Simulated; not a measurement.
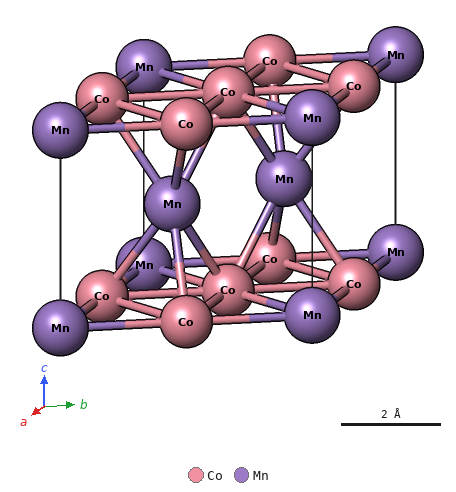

The input geometry (ball-and-stick view of the cell of the calculation, seen slightly off an axis). An atom can appear more than once, as a periodic image. Near neighbours in the periodic cell (some may lie outside the picture): Co has 4 Co at 2.61 Å and 6 Mn at 2.57 to 2.61 Å; Mn has 6 Co at 2.57 to 2.61 Å.

## Run report: MnCo, geometry relaxation (part 1 of 3)

The run: geometry relaxation of MnCo (P6/mmm, 6 atoms in the cell). Method and program: DFT PBEsol, scalar-relativistic, plane waves, PAW, spin-polarised.

The structure was made by swapping elements on the sites of another compound; it need not be a known phase. It belongs to a series of runs on one base structure; here: Sn -> Mn on all its sites, cell and atoms relaxed. Figures and captions count atoms from 1; the log counts them from 0 in places.

The input
```yaml
crystal:
  lattice:
    - [5.2197158205, 0.0, 0.0]
    - [-2.6098579102, 4.5204065011, 0.0]
    - [0.0, 0.0, 4.1684718863]
  atoms:
    - { symbol: Co, position: [0.0, 0.5, 0.0], spin: 1.7 }
    - { symbol: Co, position: [0.5, 0.5, 0.0], spin: 1.7 }
    - { symbol: Co, position: [0.5, 0.0, 0.0], spin: 1.7 }
    - { symbol: Mn, position: [0.6666666667, 0.3333333333, 0.5], spin: 3.95 }
    - { symbol: Mn, position: [0.3333333333, 0.6666666667, 0.5], spin: 3.95 }
    - { symbol: Mn, position: [0.0, 0.0, 0.0], spin: 4.13 }
basis:
  ecutwfc: 420
kpoints:
  mp_grid: { grid: [6, 6, 6] }
hamiltonian:
  xc: pbesol
scf:
  occupations: { method: gaussian, width: 0.1 }
output:
  forces: true
  stress: true
  eigenvalues: true
  populations: true
magnetization:
  spin_polarized: true
relax:
  adjacent_minimum: "off"
  f_tol: 0.05
  max_steps: 60
  cell: { stress_tol: 0.5 }
```

Run as:
```bash
dft run input.yaml --threads 2 --pin off --max-ram 5120MiB --backend cpu --events-out ev --progress --plain --runs-dir out
```

What the program printed
```
Engine: dft, x86_64-unknown-linux-gnu
Pseudopotentials: kind: paw
Pseudopotential: Co, paw, valence charge 17, recommended cutoff 420 eV (normal), Co.paw
Pseudopotential: Mn, paw, valence charge 15, recommended cutoff 420 eV (normal), Mn.paw
Functional definition: PBEsol
  exchange = pbesol_x
  correlation = pbesol_c
Crystal: 6 atoms, lattice volume = 98.356 Å³
Basis set: ecut = 420 eV, 1915 PW (Γ), exchange–correlation on 72×72×60 points (8 copies of the dense FFT grid, shifted against one another)
Bands: 68, of which v1, the nominal top of the filled ones, is band 48 counted from 1 (47 counted from 0)
Symmetry: 24 space group operations
Space group: P6/mmm (ITA 191), of the structure as read, at distance tolerance 4.6e-5 Å
Magnetic group: BNS 191.233 (UNI 1463), of the structure as read, at distance tolerance 4.6e-5 Å
k-points: 28 of 216
Non-local potential: Co, projectors of the file, l = 0: 3, l = 1: 2, l = 2: 3, l = 3: 1
Non-local potential: Mn, projectors of the file, l = 0: 3, l = 1: 2, l = 2: 3, l = 3: 1
PAW form: soft (Blöchl's): semilocal exchange-correlation on the pseudo side does not see the compensation charge
PAW frozen core: Co, regenerated for the run's functional, and the local potential with it (the file was generated under x = pbe(κ = 0.804, μ = 0.2195149727645171), c = pbe(β = 0.06672455060314922))
PAW frozen core: Mn, regenerated for the run's functional, and the local potential with it (the file was generated under x = pbe(κ = 0.804, μ = 0.2195149727645171), c = pbe(β = 0.06672455060314922))
PAW one-centre angular grid: Co, 590 points (default); XC on 64 Gauss nodes
PAW one-centre angular grid: Mn, 590 points (default); XC on 64 Gauss nodes
Initial density: superposition of atomic densities (chi_scale 0.1, normalization cell)
Starting moments: Σ|m| = 17.13 μB on 6 of 6 sites
Initial wavefunctions: pseudopotential atomic-orbital guess
Functional: x = pbesol(κ = 0.804, μ = 0.12345679012345678), c = pbesol(β = 0.046)
iter 1 solved again at ethr=3.00e-3 eV; its pass at ethr=3.10e-3 eV (dr2=2.88e0 eV) is discarded
SCF iter   1: F=—  HF=-26878.747104 eV  |F-HF|=—  |Δ(HF+E_count)|=         —  Δρ=4.39e-2 (↑2.19e-2 ↓4.39e-2)  dr2=2.90e0  dr2_m=3.44e-1  M=16.271 μB ∫|m|=16.425 μB  β_m=0.30  ethr=3.00e-3  ⟨swp⟩=1.7  Hψ=16570  notcnv=0
Mixer restart at iter 1: flushing history
preconditioner: auto → Kerker (q_TF=auto, 2.717 Å⁻¹)  [metal: Δε(μ)=0.018 eV  Ē_g=6.516 eV  σ=0.100 eV  W_gap=0.10  n_scr=26 (ndim 8)  ℏωp=25.9 eV  f_vac=0.010  D(μ)=9.77/eV (n_scr^D=136)]
spin=Collinear: Kerker preconditioning applied to the charge; magnetization (m = ρ↑ − ρ↓) channel mixes plain (no charge-response kernel on spin).
SCF iter   2: F=—  HF=-26878.437587 eV  |F-HF|=—  |Δ(HF+E_count)|=   3.10e-1  Δρ=2.21e-2 (↑1.78e-2 ↓2.21e-2)  dr2=1.70e0  dr2_m=2.24e-1  M=16.428 μB ∫|m|=16.622 μB  β_m=0.39  ethr=3.00e-3  ⟨swp⟩=2.0  Hψ=4991  notcnv=0
SCF iter   3: F=—  HF=-26879.589833 eV  |F-HF|=—  |Δ(HF+E_count)|=    1.15e0  Δρ=1.69e-2 (↑1.69e-2 ↓1.46e-2)  dr2=1.41e0  dr2_m=1.06e-1  M=16.430 μB ∫|m|=16.671 μB  β_m=0.62  ethr=1.77e-3  ⟨swp⟩=2.0  Hψ=5123  notcnv=0  defer=364
SCF iter   4: F=—  HF=-26880.813986 eV  |F-HF|=—  |Δ(HF+E_count)|=    1.22e0  Δρ=1.34e-2 (↑1.13e-2 ↓1.34e-2)  dr2=9.94e-1  dr2_m=3.37e-3  M=16.224 μB ∫|m|=16.561 μB  β_m=0.67  ethr=1.47e-3  ⟨swp⟩=2.4  Hψ=5717  notcnv=0  defer=370
SCF iter   5: F=—  HF=-26880.730226 eV  |F-HF|=—  |Δ(HF+E_count)|=   8.38e-2  Δρ=7.37e-3 (↑7.37e-3 ↓4.98e-3)  dr2=1.70e-1  dr2_m=4.36e-3  M=16.067 μB ∫|m|=16.460 μB  β_m=0.71  ethr=1.04e-3  ⟨swp⟩=2.4  Hψ=5706  notcnv=0  defer=364
SCF iter   6: F=—  HF=-26880.715439 eV  |F-HF|=—  |Δ(HF+E_count)|=         —  Δρ=1.06e-2 (↑1.06e-2 ↓6.96e-3)  dr2=1.49e-1  dr2_m=1.90e-2  M=15.795 μB ∫|m|=16.214 μB  β_m=0.71  ethr=1.77e-4  ⟨swp⟩=2.0  Hψ=5848  notcnv=0  defer=364
Mixer restart at iter 6: flushing history
SCF iter   7: F=—  HF=-26880.753086 eV  |F-HF|=—  |Δ(HF+E_count)|=   3.76e-2  Δρ=7.29e-3 (↑7.29e-3 ↓2.55e-3)  dr2=4.19e-2  dr2_m=6.79e-3  M=15.951 μB ∫|m|=16.355 μB  β_m=0.61  ethr=1.56e-4  ⟨swp⟩=2.0  Hψ=7385  notcnv=0  defer=364
SCF iter   8: F=—  HF=-26880.730231 eV  |F-HF|=—  |Δ(HF+E_count)|=   2.29e-2  Δρ=3.89e-3 (↑2.28e-3 ↓3.89e-3)  dr2=2.88e-2  dr2_m=1.72e-3  M=15.891 μB ∫|m|=16.303 μB  β_m=0.71  ethr=4.37e-5  ⟨swp⟩=2.0  Hψ=7733  notcnv=0  defer=358
SCF iter   9: F=—  HF=-26880.730570 eV  |F-HF|=—  |Δ(HF+E_count)|=   3.39e-4  Δρ=1.94e-3 (↑1.94e-3 ↓1.18e-3)  dr2=6.18e-3  dr2_m=3.71e-4  M=15.915 μB ∫|m|=16.324 μB  β_m=0.65  ethr=3.00e-5  ⟨swp⟩=2.0  Hψ=5611  notcnv=0  defer=358
SCF iter  10: F=—  HF=-26880.730681 eV  |F-HF|=—  |Δ(HF+E_count)|=   1.11e-4  Δρ=1.40e-3 (↑1.38e-3 ↓1.40e-3)  dr2=5.29e-3  dr2_m=1.34e-4  M=15.940 μB ∫|m|=16.348 μB  β_m=0.70  ethr=6.43e-6  ⟨swp⟩=2.0  Hψ=5892  notcnv=0  defer=358
SCF iter  11: F=—  HF=-26880.730300 eV  |F-HF|=—  |Δ(HF+E_count)|=   3.82e-4  Δρ=7.11e-4 (↑4.39e-4 ↓7.11e-4)  dr2=1.52e-3  dr2_m=2.26e-5  M=15.927 μB ∫|m|=16.335 μB  β_m=0.85  ethr=5.51e-6  ⟨swp⟩=1.2  Hψ=3819  notcnv=0  defer=358
SCF iter  12: F=—  HF=-26880.730217 eV  |F-HF|=—  |Δ(HF+E_count)|=   8.27e-5  Δρ=2.65e-4 (↑2.65e-4 ↓2.32e-4)  dr2=1.60e-4  dr2_m=1.74e-5  M=15.926 μB ∫|m|=16.334 μB  β_m=0.80  ethr=1.58e-6  ⟨swp⟩=2.1  Hψ=4780  notcnv=0  defer=358
SCF iter  13: F=—  HF=-26880.730215 eV  |F-HF|=—  |Δ(HF+E_count)|=   1.43e-6  Δρ=2.37e-4 (↑2.37e-4 ↓1.87e-4)  dr2=4.71e-5  dr2_m=2.55e-5  M=15.931 μB ∫|m|=16.339 μB  β_m=0.82  ethr=1.66e-7  ⟨swp⟩=2.0  Hψ=5483  notcnv=0  defer=358
SCF iter  14: F=—  HF=-26880.730215 eV  |F-HF|=—  |Δ(HF+E_count)|=   4.08e-7  Δρ=4.14e-5 (↑4.14e-5 ↓2.59e-5)  dr2=2.83e-6  dr2_m=5.00e-7  M=15.931 μB ∫|m|=16.339 μB  β_m=0.91  ethr=4.91e-8  ⟨swp⟩=2.0  Hψ=5521  notcnv=0  defer=358
SCF iter  15: F=—  HF=-26880.730215 eV  |F-HF|=—  |Δ(HF+E_count)|=   3.98e-8  Δρ=3.17e-5 (↑3.17e-5 ↓1.47e-5)  dr2=6.83e-7  dr2_m=2.42e-7  M=15.931 μB ∫|m|=16.339 μB  β_m=0.95  ethr=2.95e-9  ⟨swp⟩=2.0  Hψ=5048  notcnv=0  defer=358
SCF iter  16: F=—  HF=-26880.730215 eV  |F-HF|=—  |Δ(HF+E_count)|=   1.22e-7  Δρ=1.52e-5 (↑1.44e-5 ↓1.52e-5)  dr2=5.02e-7  dr2_m=1.48e-8  M=15.931 μB ∫|m|=16.340 μB  β_m=0.98  ethr=7.12e-10  ⟨swp⟩=2.1  Hψ=5199  notcnv=0  defer=358
SCF iter  17: F=—  HF=-26880.730215 eV  |F-HF|=—  |Δ(HF+E_count)|=   4.59e-8  Δρ=2.77e-6 (↑2.77e-6 ↓1.54e-6)  dr2=1.36e-8  dr2_m=6.99e-10  M=15.931 μB ∫|m|=16.340 μB  β_m=0.95  ethr=5.23e-10  ⟨swp⟩=2.0  Hψ=4993  notcnv=0  defer=358
SCF iter  18: F=-26880.730215 eV  HF=-26880.730215 eV  |F-HF|=3.87e-8  |Δ(HF+E_count)|=   1.34e-9  Δρ=4.57e-6 (↑2.55e-6 ↓4.57e-6)  dr2=4.23e-8  dr2_m=3.06e-9  M=15.932 μB ∫|m|=16.340 μB  ethr=1.42e-11  ⟨swp⟩=8.2  Hψ=15652  notcnv=0
SCF 1 converged in 18 iterations: F = -26880.730215 eV  dr2 = 4.23e-8
  greatest PAW one-centre occupation: 1.002 electrons in one spin orbital (limit 2), on the Mn atom at site 5 (counted from 0), in its partial waves of l = 1
relax step   1: F+E_penalty+E_count = -26880.73021502 eV  Δ(F+E_penalty+E_count) = +0.000e0 eV  max|allowed force component| = 1.002e-17 eV/Å  Δτ_max = 0.0000 Å  P = -16.354 GPa  Ω = 98.356 Å³  (18 SCF iters, dr2 threshold 1.00e-7 eV, accepted)
Crystal: 6 atoms, lattice volume = 87.112 Å³
Basis set: ecut = 420 eV, 1675 PW (Γ), exchange–correlation on 72×72×60 points (8 copies of the dense FFT grid, shifted against one another)
Initial density: handed on by an earlier stage of this run
Starting moments: Σ|m| = 17.13 μB on 6 of 6 sites; this step starts from the density that it was given
Initial wavefunctions: those handed on with the density
iter 1 solved again at ethr=6.31e-4 eV; its pass at ethr=3.10e-3 eV (dr2=6.06e-1 eV) is discarded
```
